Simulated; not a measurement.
**Single-point calculation, with input and output: K2CuMoCl6 (part 1 of 2)**

System: K2CuMoCl6 (10 atoms in the cell).
Method: DFT r2SCAN, scalar-relativistic, plane waves, PAW, spin-polarised.

The structure derives from a Materials Project entry. Figures and captions count atoms from 1; the log counts them from 0 in places.

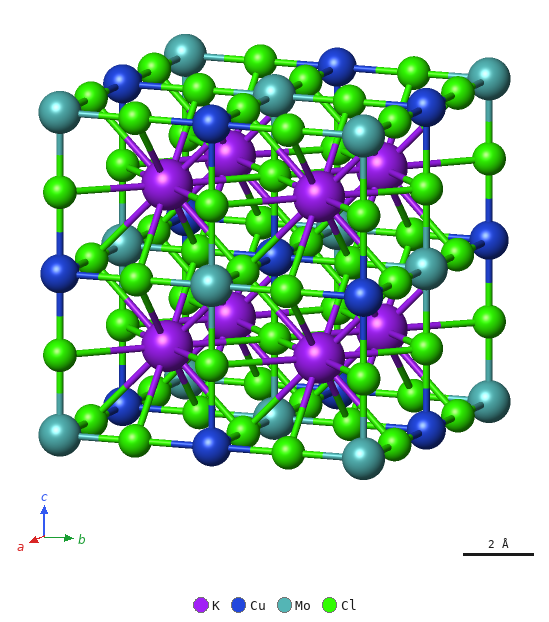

Figure 1. The structure as given in the input (ball-and-stick view of the cell 4 times as large as that of the calculation, set on its symmetry axes, seen slightly off an axis). An atom can appear more than once, as a periodic image.

Input
```yaml
crystal:
  lattice:
    - [0.0, 4.7371959701, 4.7371959701]
    - [4.7371959701, 0.0, 4.7371959701]
    - [4.7371959701, 4.7371959701, 0.0]
  atoms:
    - { symbol: K, position: [0.75, 0.75, 0.75] }
    - { symbol: K, position: [0.25, 0.25, 0.25] }
    - { symbol: Cu, position: [0.5, 0.5, 0.5], spin: -0.02 }
    - { symbol: Mo, position: [0.0, 0.0, 0.0], spin: 2.1 }
    - { symbol: Cl, position: [0.75240378, 0.24759622, 0.24759622], spin: 0.03 }
    - { symbol: Cl, position: [0.24759622, 0.24759622, 0.75240378], spin: 0.03 }
    - { symbol: Cl, position: [0.24759622, 0.75240378, 0.75240378], spin: 0.03 }
    - { symbol: Cl, position: [0.24759622, 0.75240378, 0.24759622], spin: 0.03 }
    - { symbol: Cl, position: [0.75240378, 0.24759622, 0.75240378], spin: 0.03 }
    - { symbol: Cl, position: [0.75240378, 0.75240378, 0.24759622], spin: 0.03 }
magnetization:
  spin_polarized: true
basis:
  ecutwfc: 500
  fft_grid_basis: typed
kpoints:
  mp_grid: { grid: [6, 6, 6] }
hamiltonian:
  xc: r2scan
  pseudopotentials: { kind: paw }
scf:
  occupations: { method: gaussian, width: 0.05 }
output:
  forces: true
  stress: true
  eigenvalues: true
  bader: true
  write_density: true
  volumetric_format: npy
  populations: true
  elf: true
```

Run on 2 threads of Arm Neoverse N1, 98 GiB of memory available, shared host.

Launch command:
```bash
dft run input.yaml --threads 2 --pin off --max-ram 4096MiB --backend cpu --events-out ev --progress --plain --runs-dir out
```

What the program printed
```
Engine: dft, aarch64-unknown-linux-gnu
Pseudopotentials: kind: paw
Pseudopotential: K, paw, valence charge 9, recommended cutoff 500 eV (meta_gga), K.paw
Pseudopotential: Cu, paw, valence charge 19, recommended cutoff 500 eV (meta_gga), Cu.paw
Pseudopotential: Mo, paw, valence charge 14, recommended cutoff 500 eV (meta_gga), Mo.paw
Pseudopotential: Cl, paw, valence charge 7, recommended cutoff 500 eV (meta_gga), Cl.paw
Functional definition: r2SCAN
  parameter k0 = 0.174
  parameter k1 = 0.065
  parameter a1 = 4.9479
  exchange = r2scan_x(k0 = k0, k1 = k1, a1 = a1)
  correlation = r2scan_c
Crystal: 10 atoms, lattice volume = 212.615 Å³
Basis set: ecut = 500 eV, 5329 PW (Γ), exchange–correlation on 200×200×200 points (64 copies of the dense FFT grid, shifted against one another)
Bands: 58, of which v1, the nominal top of the filled ones, is band 47 counted from 1 (46 counted from 0)
Symmetry: 48 space group operations
Space group: Fm-3m (ITA 225), of the structure as read, at distance tolerance 6.0e-5 Å
Magnetic group: BNS 225.116 (UNI 1618), of the structure as read, at distance tolerance 6.0e-5 Å
k-points: 16 of 216
Non-local potential: K, projectors of the file, l = 0: 3, l = 1: 2, l = 2: 2
Non-local potential: Cu, projectors of the file, l = 0: 3, l = 1: 2, l = 2: 3, l = 3: 1
Non-local potential: Mo, projectors of the file, l = 0: 3, l = 1: 2, l = 2: 2, l = 3: 1
Non-local potential: Cl, projectors of the file, l = 0: 2, l = 1: 2, l = 2: 2
PAW form: soft (Blöchl's): semilocal exchange-correlation on the pseudo side does not see the compensation charge
PAW frozen core: K, regenerated for the run's functional (the file was generated under x = pbe(κ = 0.804, μ = 0.2195149727645171), c = pbe(β = 0.06672455060314922))
PAW frozen core: Cu, regenerated for the run's functional (the file was generated under x = pbe(κ = 0.804, μ = 0.2195149727645171), c = pbe(β = 0.06672455060314922))
PAW frozen core: Mo, regenerated for the run's functional (the file was generated under x = pbe(κ = 0.804, μ = 0.2195149727645171), c = pbe(β = 0.06672455060314922))
PAW frozen core: Cl, regenerated for the run's functional (the file was generated under x = pbe(κ = 0.804, μ = 0.2195149727645171), c = pbe(β = 0.06672455060314922))
PAW one-centre angular grid: K, 302 points (default); XC on 160 Gauss nodes
PAW one-centre angular grid: Cu, 590 points (default); XC on 160 Gauss nodes
PAW one-centre angular grid: Mo, 590 points (default); XC on 160 Gauss nodes
PAW one-centre angular grid: Cl, 302 points (default); XC on 160 Gauss nodes
Initial density: superposition of atomic densities (chi_scale 0.1, normalization cell, long waves kept (reshape's long-wave potential 0.01 eV rms))
Starting moments: Σ|m| = 2.3 μB on 8 of 10 sites
Initial wavefunctions: pseudopotential atomic-orbital guess
Functional: x = r2scan, c = r2scan; τ floored in thin density (d = 2e-4 eV/Å³)
SCF iter   1: F=—  HF=-21201.044119 eV  |F-HF|=—  |Δ(HF+E_count)|=         —  Δρ=4.56e-2 (↑4.53e-2 ↓4.56e-2)  dr2=1.89e1  dr2_τ=7.88e-2  dr2_m=2.09e-1  M=2.923 μB ∫|m|=2.998 μB  β_m=1.00  ethr=3.10e-3  ⟨swp⟩=10.0  Hψ=8410  notcnv=0  defer=4
Mixer restart at iter 1: flushing history
preconditioner: auto → Kerker (q_TF=auto, 2.377 Å⁻¹)  [metal: Δε(μ)=0.028 eV  Ē_g=12.697 eV  σ=0.050 eV  W_gap=0.31  n_scr=58 (ndim 8)  ℏωp=21.8 eV  f_vac=0.000  D(μ)=1.98/eV (n_scr^D=8)]
spin=Collinear: Kerker preconditioning applied to the charge; magnetization (m = ρ↑ − ρ↓) channel mixes plain (no charge-response kernel on spin).
SCF iter   2: F=—  HF=-21199.368810 eV  |F-HF|=—  |Δ(HF+E_count)|=    1.68e0  Δρ=2.16e-2 (↑2.16e-2 ↓2.16e-2)  dr2=7.43e0  dr2_τ=2.69e-2  dr2_m=2.18e-2  M=3.000 μB ∫|m|=3.141 μB  β_m=1.00  ethr=3.10e-3  ⟨swp⟩=3.1  Hψ=4007  notcnv=0  defer=152  κ⁻¹=1.0e0(r=1)
preconditioner: auto → Resta (q_TF=auto, 2.377 Å⁻¹)  ε∞=4.0  [insulator: Δε(μ)=0.496 eV  Ē_g=12.568 eV  σ=0.050 eV  W_gap=1.00  n_scr=58 (ndim 8)  ℏωp=21.8 eV  f_vac=0.000  D(μ)=0.00/eV (n_scr^D=0)  ε∞_Penn≈4.0]
spin=Collinear: Resta preconditioning applied to the charge; magnetization (m = ρ↑ − ρ↓) channel mixes plain (no charge-response kernel on spin).
SCF iter   3: F=—  HF=-21198.850295 eV  |F-HF|=—  |Δ(HF+E_count)|=   5.19e-1  Δρ=9.20e-3 (↑8.94e-3 ↓9.20e-3)  dr2=1.35e0  dr2_τ=5.55e-3  dr2_m=4.65e-3  M=3.000 μB ∫|m|=3.188 μB  β_m=1.00  ethr=3.10e-3  ⟨swp⟩=3.3  Hψ=3652  notcnv=0  defer=190  κ⁻¹=4.7e-2(r=2)
SCF iter   4: F=—  HF=-21199.045569 eV  |F-HF|=—  |Δ(HF+E_count)|=   1.95e-1  Δρ=4.55e-3 (↑4.55e-3 ↓4.47e-3)  dr2=2.57e-1  dr2_τ=2.13e-3  dr2_m=1.61e-3  M=3.000 μB ∫|m|=3.180 μB  β_m=1.00  ethr=1.46e-3  ⟨swp⟩=3.3  Hψ=3982  notcnv=0  defer=195  κ⁻¹=1.0e-2(r=3)
SCF iter   5: F=—  HF=-21199.122961 eV  |F-HF|=—  |Δ(HF+E_count)|=         —  Δρ=5.91e-3 (↑5.83e-3 ↓5.91e-3)  dr2=2.39e-1  dr2_τ=1.49e-3  dr2_m=1.51e-4  M=3.000 μB ∫|m|=3.213 μB  β_m=1.00  ethr=2.77e-4  ⟨swp⟩=2.9  Hψ=3106  notcnv=0  defer=195
Mixer restart at iter 5: flushing history
SCF iter   6: F=—  HF=-21199.128556 eV  |F-HF|=—  |Δ(HF+E_count)|=   5.59e-3  Δρ=2.84e-3 (↑2.83e-3 ↓2.84e-3)  dr2=7.52e-2  dr2_τ=8.46e-4  dr2_m=4.37e-5  M=3.000 μB ∫|m|=3.220 μB  β_m=1.00  ethr=2.57e-4  ⟨swp⟩=2.3  Hψ=2514  notcnv=0  defer=195  κ⁻¹=1.0e0(r=1)
SCF iter   7: F=—  HF=-21199.130389 eV  |F-HF|=—  |Δ(HF+E_count)|=   1.83e-3  Δρ=2.28e-3 (↑2.21e-3 ↓2.28e-3)  dr2=4.36e-2  dr2_τ=3.10e-4  dr2_m=7.29e-6  M=3.000 μB ∫|m|=3.225 μB  β_m=1.00  ethr=8.08e-5  ⟨swp⟩=2.0  Hψ=2155  notcnv=0  defer=195  κ⁻¹=1.1e-1(r=2)
SCF iter   8: F=—  HF=-21199.127983 eV  |F-HF|=—  |Δ(HF+E_count)|=   2.41e-3  Δρ=7.50e-4 (↑7.39e-4 ↓7.50e-4)  dr2=4.83e-3  dr2_τ=3.61e-5  dr2_m=1.12e-5  M=3.000 μB ∫|m|=3.228 μB  β_m=1.00  ethr=4.69e-5  ⟨swp⟩=2.5  Hψ=3086  notcnv=0  defer=195  κ⁻¹=4.8e-3(r=3)
SCF iter   9: F=—  HF=-21199.129418 eV  |F-HF|=—  |Δ(HF+E_count)|=   1.43e-3  Δρ=6.58e-4 (↑5.91e-4 ↓6.58e-4)  dr2=1.88e-3  dr2_τ=1.13e-5  dr2_m=9.22e-6  M=3.000 μB ∫|m|=3.223 μB  β_m=1.00  ethr=5.19e-6  ⟨swp⟩=2.2  Hψ=3305  notcnv=0  defer=194  κ⁻¹=3.0e-4(r=4)
SCF iter  10: F=—  HF=-21199.129682 eV  |F-HF|=—  |Δ(HF+E_count)|=   2.65e-4  Δρ=4.26e-4 (↑4.11e-4 ↓4.26e-4)  dr2=8.76e-4  dr2_τ=4.60e-6  dr2_m=4.72e-7  M=3.000 μB ∫|m|=3.224 μB  β_m=1.00  ethr=2.03e-6  ⟨swp⟩=1.0  Hψ=1856  notcnv=0  defer=194  κ⁻¹=2.3e-4(r=5)
SCF iter  11: F=—  HF=-21199.129793 eV  |F-HF|=—  |Δ(HF+E_count)|=   1.11e-4  Δρ=1.32e-4 (↑1.32e-4 ↓1.28e-4)  dr2=9.60e-5  dr2_τ=6.30e-7  dr2_m=2.64e-7  M=3.000 μB ∫|m|=3.226 μB  β_m=1.00  ethr=9.42e-7  ⟨swp⟩=1.9  Hψ=1992  notcnv=0  defer=194  κ⁻¹=3.5e-5(r=6)
SCF iter  12: F=—  HF=-21199.129788 eV  |F-HF|=—  |Δ(HF+E_count)|=   5.62e-6  Δρ=3.49e-5 (↑3.28e-5 ↓3.49e-5)  dr2=7.73e-6  dr2_τ=9.33e-8  dr2_m=3.04e-8  M=3.000 μB ∫|m|=3.225 μB  β_m=1.00  ethr=1.03e-7  ⟨swp⟩=2.0  Hψ=2039  notcnv=0  defer=194  κ⁻¹=6.4e-6(r=7)
SCF iter  13: F=—  HF=-21199.129794 eV  |F-HF|=—  |Δ(HF+E_count)|=   6.96e-6  Δρ=4.20e-5 (↑4.00e-5 ↓4.20e-5)  dr2=8.77e-6  dr2_τ=1.96e-8  dr2_m=4.09e-8  M=3.000 μB ∫|m|=3.225 μB  β_m=1.00  ethr=8.31e-9  ⟨swp⟩=2.0  Hψ=3344  notcnv=0  defer=194  κ⁻¹=7.7e-7(r=8)
SCF iter  14: F=—  HF=-21199.129796 eV  |F-HF|=—  |Δ(HF+E_count)|=   1.08e-6  Δρ=2.50e-5 (↑2.42e-5 ↓2.50e-5)  dr2=3.47e-6  dr2_τ=6.49e-9  dr2_m=5.06e-9  M=3.000 μB ∫|m|=3.225 μB  β_m=1.00  ethr=8.31e-9  ⟨swp⟩=1.0  Hψ=1865  notcnv=0  defer=194  κ⁻¹=9.2e-7(r=8)
SCF iter  15: F=—  HF=-21199.129795 eV  |F-HF|=—  |Δ(HF+E_count)|=   3.98e-7  Δρ=6.99e-6 (↑6.36e-6 ↓6.99e-6)  dr2=2.90e-7  dr2_τ=9.46e-10  dr2_m=1.12e-9  M=3.000 μB ∫|m|=3.225 μB  β_m=1.00  ethr=3.73e-9  ⟨swp⟩=2.0  Hψ=1987  notcnv=0  defer=194  κ⁻¹=2.4e-7(r=8)
SCF iter  16: F=-21199.129795 eV  HF=-21199.129795 eV  |F-HF|=1.81e-9  |Δ(HF+E_count)|=   6.62e-8  Δρ=1.15e-6 (↑1.02e-6 ↓1.15e-6)  dr2=8.82e-9  dr2_τ=6.64e-11  dr2_m=2.15e-10  M=3.000 μB ∫|m|=3.225 μB  ethr=1.08e-10  ⟨swp⟩=15.0  Hψ=9781  notcnv=0
SCF 1 converged in 16 iterations: F = -21199.129795 eV  dr2 = 8.82e-9
  greatest PAW one-centre occupation: 1.000 electrons in one spin orbital (limit 2), on the Cu atom at site 2 (counted from 0), in its partial waves of l = 1
```

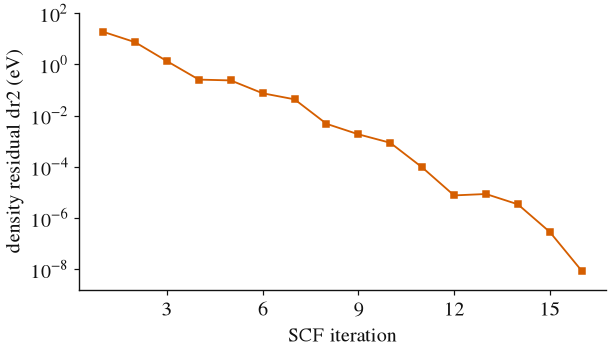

Figure 2. Convergence of the self-consistent field: density residual dr2 against the SCF iteration. The residual falls almost steadily, with no more than small rises.

```
this state was not tested for a lower state beside it, because the mixer in use, unlike msr1, does not test its closes by its own steps (another_mixer; see scf.mixing.algorithm and scf.lower_state_search)
SCF converged after 16 iterations
Magnetization: 3.0000 μB (48.0000 up, 45.0000 down)
Absolute magnetization: 3.2368 μB (∫|ρ↑−ρ↓|, with the PAW one-centre terms)
Spin contamination: 0.0138 ħ² per cell (⟨S²⟩ above its minimum at these occupations)
Per-site moments (μB) at R_I (Å): [(0.003725833796089011, 1.3817845857083177), (0.003725833796088946, 1.3817845857083177), (0.0032961408054318383, 0.9864410897995559), (1.8688834852939644, 0.9676522478666942), (0.041005109344572424, 0.9676522478666942), (0.04100510934457252, 0.9676522478666942), (0.04100510934457265, 0.9676522478666942), (0.04100510934457261, 0.9676522478666942), (0.04100510934457262, 0.9676522478666942), (0.041005109344572604, 0.9676522478666942)]
Free energy (F): -21199.129795 eV
Harris-Foulkes:  -21199.129795 eV  (|F-HF|=1.81e-9)
Internal energy: -21199.129795 eV  (E = F + TS)
E sigma→0 (E₀):  -21199.129795 eV
Fermi energy:    7.667819 eV
--- Per-component energies (eV) ---
  E_band       = -1012.625858
  E_kinetic    = 2231.875918
  E_local      = -10299.683036  (includes V_loc(G=0)·N_el)
  E_nonlocal   = 758.993120
  E_hartree    = 4233.217528
  E_xc         = -1159.206421
  E_vxc        = -1565.000513  (∫ρ·V_xc dr)
  E_paw        = -10490.787520  (= ΣΔE_a)
  E_vpaw       = -694.090260  (= ΣTr[D̂ρ^β])
  E_aug_tail   = 0.000436  (compensation charges beyond the density's cutoff)
  E_vtau       = 88.836146  (kinetic-family band-sum trace: ∫τ·v_τ [+ j·A + Jᵃ·Aᵃ] dr)
  E_ewald      = -6471.806699
  E_core_change = -1.733123  (= ΣΔE_core)
  E_smearing   = -0.000000  (= −TS)
  E_closure    = -0.000000  (closes the sum)
  Σ components = -21199.129795   (vs F -21199.129795, Δ=0.00e0)
```

The run behind this (10 atoms in its input) needed 2.3 min of wall time on 2 threads of Arm Neoverse N1. The machine was shared with other jobs. The program was a development build.
